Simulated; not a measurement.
# Zr2O: scans of the energy surface, part 3 of 4

This session takes Zr2O and sets out to disturb the structure and relax it again and break the symmetry and see whether a relaxation comes back.

DFT r2SCAN, scalar-relativistic, plane waves, PAW. Earlier steps stand in the parts before.

**7. Single point of the disturbed structure**

input.yaml

```yaml
crystal:
  lattice:
    - [4.8457251933, 0.0, 0.0]
    - [0.0, 4.8457251933, 0.0]
    - [0.0, 0.0, 4.8457251933]
  atoms:
    - { symbol: Zr, position: [0.2486572714, 0.2697959067, 0.7518695394] }
    - { symbol: Zr, position: [0.6891422781, 0.2439412759, 0.289400484] }
    - { symbol: Zr, position: [0.2357303206, 0.7409633022, 0.2683965126] }
    - { symbol: Zr, position: [0.7920066876, 0.8065841522, 0.6769575774] }
    - { symbol: O, position: [-0.0210376051, -0.0514594169, -0.0037319554] }
    - { symbol: O, position: [0.5555010473, 0.4901747799, 0.517107842] }
basis:
  ecutwfc: 500
kpoints:
  mp_grid: { grid: [8, 8, 8] }
hamiltonian:
  xc: r2scan
scf:
  occupations: { method: gaussian, width: 0.15 }
output:
  forces: true
  stress: true
  eigenvalues: true
  write_density: true
  write_potential: true
  elf: true
  volumetric_format: npy
```

Command:

```console
$ dft run input.yaml --threads 2 --pin off --max-ram 5120MiB --backend cpu --events-out ev --progress --plain --runs-dir out
```

Output:

```text
Warning: RAYON_NUM_THREADS=2 ignored (pool sized by the plan → 2); use --threads N
Engine: dft, x86_64-unknown-linux-gnu
Pseudopotentials: kind: paw
Pseudopotential: Zr, paw, valence charge 12, recommended cutoff 500 eV (meta_gga), Zr.paw
Pseudopotential: O, paw, valence charge 6, recommended cutoff 500 eV (meta_gga), O.paw
Functional definition: r2SCAN
  parameter k0 = 0.174
  parameter k1 = 0.065
  parameter a1 = 4.9479
  exchange = r2scan_x(k0 = k0, k1 = k1, a1 = a1)
  correlation = r2scan_c
Crystal: 6 atoms, lattice volume = 113.783 Å³
Basis set: ecut = 500 eV, 2945 PW (Γ), exchange–correlation on 144×144×144 points (64 copies of the dense FFT grid, shifted against one another)
Bands: 36, of which v1, the nominal top of the filled ones, is band 30 counted from 1 (29 counted from 0)
Symmetry: 1 space group operations
Space group: P1 (ITA 1), of the structure as read, at distance tolerance 4.8e-5 Å
k-points: 260 of 512 (time reversal used)
Non-local potential: Zr, projectors of the file, l = 0: 3, l = 1: 2, l = 2: 2, l = 3: 2
Non-local potential: O, projectors of the file, l = 0: 2, l = 1: 2, l = 2: 1
PAW form: soft (Blöchl's): semilocal exchange-correlation on the pseudo side does not see the compensation charge
PAW frozen core: Zr, regenerated for the run's functional (the file was generated under x = pbe(κ = 0.804, μ = 0.2195149727645171), c = pbe(β = 0.06672455060314922))
PAW frozen core: O, regenerated for the run's functional (the file was generated under x = pbe(κ = 0.804, μ = 0.2195149727645171), c = pbe(β = 0.06672455060314922))
PAW one-centre angular grid: Zr, 590 points (default); XC on 160 Gauss nodes
PAW one-centre angular grid: O, 302 points (default); XC on 160 Gauss nodes
Initial density: superposition of atomic densities (neutral atoms: chi_scale 0, normalization atom), corrected by the library's trained network
Initial wavefunctions: pseudopotential atomic-orbital guess
Functional: x = r2scan, c = r2scan; τ floored in thin density (d = 2e-4 eV/Å³)
SCF iter   1: F=—  HF=-17920.014191 eV  |F-HF|=—  |Δ(HF+E_count)|=         —  Δρ=1.15e-2  dr2=1.75e-1  dr2_τ=2.89e-1  ethr=1.77e-3  ⟨swp⟩=4.3  Hψ=35726  notcnv=0
preconditioner: auto → Kerker (q_TF=auto, 2.452 Å⁻¹)  [metal: Δε(μ)=0.004 eV  Ē_g=5.463 eV  σ=0.150 eV  W_gap=0.02  n_scr=26 (ndim 8)  ℏωp=17.1 eV  f_vac=0.000  D(μ)=6.42/eV (n_scr^D=80)]
SCF iter   2: F=—  HF=-17920.170013 eV  |F-HF|=—  |Δ(HF+E_count)|=   1.56e-1  Δρ=6.07e-3  dr2=3.77e-2  dr2_τ=2.97e-3  ethr=2.91e-4  ⟨swp⟩=2.0  Hψ=16586  notcnv=0  defer=54
SCF iter   3: F=—  HF=-17920.169881 eV  |F-HF|=—  |Δ(HF+E_count)|=   1.32e-4  Δρ=2.05e-3  dr2=4.47e-3  dr2_τ=5.60e-4  ethr=6.29e-5  ⟨swp⟩=2.8  Hψ=17339  notcnv=0  defer=54
SCF iter   4: F=—  HF=-17920.170666 eV  |F-HF|=—  |Δ(HF+E_count)|=   7.85e-4  Δρ=9.36e-4  dr2=1.14e-3  dr2_τ=1.39e-4  ethr=7.45e-6  ⟨swp⟩=2.0  Hψ=13103  notcnv=0  defer=54
SCF iter   5: F=—  HF=-17920.170746 eV  |F-HF|=—  |Δ(HF+E_count)|=   8.03e-5  Δρ=3.34e-4  dr2=2.22e-4  dr2_τ=1.05e-5  ethr=1.91e-6  ⟨swp⟩=2.0  Hψ=13188  notcnv=0  defer=54
SCF iter   6: F=—  HF=-17920.170791 eV  |F-HF|=—  |Δ(HF+E_count)|=   4.49e-5  Δρ=1.01e-4  dr2=2.70e-5  dr2_τ=1.64e-6  ethr=3.70e-7  ⟨swp⟩=2.0  Hψ=12678  notcnv=0  defer=54
SCF iter   7: F=—  HF=-17920.170795 eV  |F-HF|=—  |Δ(HF+E_count)|=   3.36e-6  Δρ=6.07e-5  dr2=8.59e-6  dr2_τ=7.68e-7  ethr=4.49e-8  ⟨swp⟩=2.0  Hψ=12502  notcnv=0  defer=54
SCF iter   8: F=—  HF=-17920.170796 eV  |F-HF|=—  |Δ(HF+E_count)|=   1.02e-6  Δρ=1.77e-5  dr2=4.79e-7  dr2_τ=2.65e-8  ethr=1.43e-8  ⟨swp⟩=2.0  Hψ=11192  notcnv=0  defer=54
SCF iter   9: F=—  HF=-17920.170796 eV  |F-HF|=—  |Δ(HF+E_count)|=   4.15e-7  Δρ=1.01e-5  dr2=1.59e-7  dr2_τ=1.78e-8  ethr=1.67e-10  ⟨swp⟩=11.1  Hψ=68542  notcnv=0
SCF iter  10: F=-17920.170796 eV  HF=-17920.170796 eV  |F-HF|=3.20e-9  |Δ(HF+E_count)|=   1.59e-8  Δρ=3.81e-6  dr2=2.07e-8  dr2_τ=1.35e-9  ethr=1.67e-10  ⟨swp⟩=8.6  Hψ=58750  notcnv=0
SCF 1 converged in 10 iterations: F = -17920.170796 eV  dr2 = 2.07e-8
SCF converged after 10 iterations
Free energy (F): -17920.170796 eV
Harris-Foulkes:  -17920.170796 eV  (|F-HF|=3.20e-9)
Internal energy: -17920.096920 eV  (E = F + TS)
E sigma→0 (E₀):  -17920.133858 eV
Entropy (-TS):   -0.073876 eV (-12.313 meV/atom)
Fermi energy:    12.572700 eV
--- Per-component energies (eV) ---
  E_band       = -506.970949
  E_kinetic    = 1692.483514
  E_local      = -3687.259147  (includes V_loc(G=0)·N_el)
  E_nonlocal   = 413.037952
  E_hartree    = 1232.970226
  E_xc         = -769.969789
  E_vxc        = -1056.468273  (∫ρ·V_xc dr)
  E_paw        = -12204.605973  (= ΣΔE_a)
  E_vpaw       = -398.220694  (= ΣTr[D̂ρ^β])
  E_aug_tail   = 0.002169  (compensation charges beyond the density's cutoff)
  E_vtau       = 63.515104  (kinetic-family band-sum trace: ∫τ·v_τ [+ j·A + Jᵃ·Aᵃ] dr)
  E_ewald      = -4596.033022
  E_core_change = -0.722848  (= ΣΔE_core)
  E_smearing   = -0.073876  (= −TS)
  E_closure    = -0.000000  (closes the sum)
  Σ components = -17920.170796   (vs F -17920.170796, Δ=0.00e0)
--- Forces (eV/Å), atoms counted from 1 ---
  atom   1  Zr    -0.40856656    -0.91917546     0.96115397
  atom   2  Zr     4.36389826    -4.85280053    -6.00936164
  atom   3  Zr     0.02218491     1.00105347    -0.78707358
  atom   4  Zr    -1.02974273    -1.53182176     1.18174267
  atom   5  O      1.29135264     1.86339629     1.05711275
  atom   6  O     -4.23912209     4.43933549     3.59641550
  max |Σ_I F_I| component: 1.25e-5 eV/Å
--- Stress (GPa, compression-positive) ---
        3.688115      -2.069074      -3.019066
       -2.069072       9.699869       8.130110
       -3.019065       8.130111      12.133744
  P = ⅓ Tr σ = 8.5072 GPa (85.072 kbar)
--- Band table (eV; the first three rows and the last of 260) ---
  k-point 0: bands = ["-38.3953", "-38.1226", "-38.0069", "-37.8582", "-17.3151", "-16.0735", "-15.8488", "-15.8248", "-15.7411", "-15.6712", "-15.4942", "-15.4404", "-15.3356", "-15.1606", "-15.0267", "-14.9402", "-8.8811", "-7.0516", "4.5816", "4.7297", "4.9690", "6.7916", "6.9898", "7.1742", "8.0792", "10.6467", "10.8044", "11.0638", "11.3008", "11.8139", "14.0809", "14.3223", "14.4803", "14.8552", "15.7946", "15.9600"]
  k-point 1: bands = ["-38.3943", "-38.1225", "-38.0069", "-37.8592", "-17.2993", "-16.0901", "-15.8399", "-15.8179", "-15.7471", "-15.6698", "-15.4988", "-15.4483", "-15.3414", "-15.1626", "-15.0299", "-14.9440", "-8.8116", "-7.1118", "4.5820", "4.7730", "5.0522", "6.7191", "6.9429", "7.1773", "8.2163", "10.6959", "10.8042", "11.1080", "11.4461", "11.8451", "13.8106", "14.0699", "14.4859", "14.5861", "15.5388", "15.7765"]
  k-point 2: bands = ["-38.3922", "-38.1222", "-38.0071", "-37.8616", "-17.2588", "-16.1347", "-15.8232", "-15.8023", "-15.7501", "-15.6630", "-15.5104", "-15.4766", "-15.3545", "-15.1667", "-15.0375", "-14.9520", "-8.6205", "-7.2812", "4.6243", "4.8798", "5.2193", "6.5747", "6.8568", "7.1239", "8.5944", "10.7461", "10.8890", "11.3035", "11.6342", "12.0070", "13.2138", "13.4978", "14.1310", "14.4706", "15.1208", "15.4621"]
  k-point 259: bands = ["-38.3860", "-38.1057", "-38.0092", "-37.8815", "-17.3620", "-16.1140", "-15.9831", "-15.8857", "-15.7440", "-15.5143", "-15.4830", "-15.4027", "-15.3331", "-15.1237", "-15.0315", "-14.9394", "-8.8371", "-7.0542", "4.6562", "5.0345", "5.1585", "6.5579", "6.9348", "7.1406", "10.0922", "10.2386", "10.3283", "12.5954", "12.8033", "12.8903", "13.3543", "13.5582", "13.6893", "13.7990", "14.7664", "15.1109"]
```

Run time: 69 s. Hardware: 2 threads of Intel Xeon 6975P-C (Granite Rapids), shared host; peak memory 1.3 GiB.

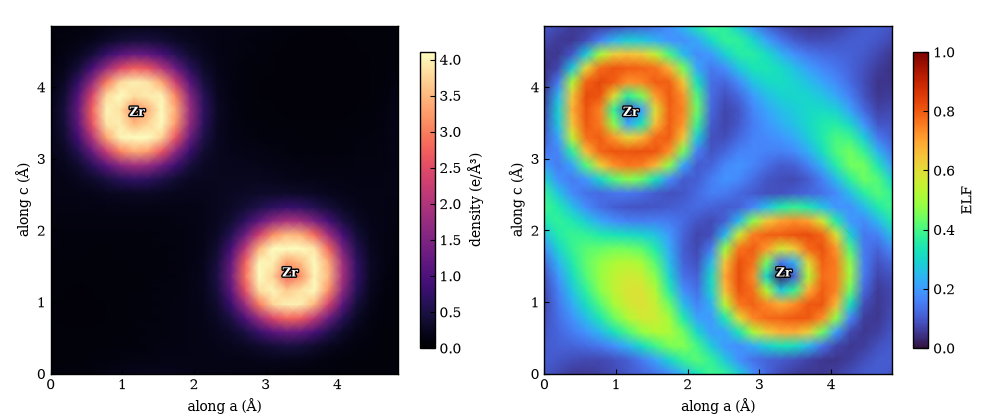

Density (left) and ELF (right) in a lattice plane of the grid's cell (edges 4.85 and 4.85 Å, at 0.244 of the third edge), which holds Zr. Only atoms in the plane are labelled. Both are smooth fields of the valence electrons: close to the nuclei they are not physical.

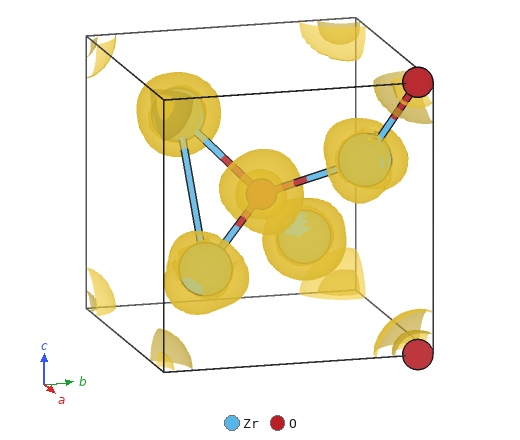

Surface of ELF = 0.77, drawn in one cell.

Outside the cores ELF peaks at 0.83 beside O, off the lines to its neighbours, 0.6 Å from O; 0.83 in the shell around O, 0.6 Å from O; 0.75 between the atoms, 1.9 Å from Zr.

(Continued in part 4 of 4.)
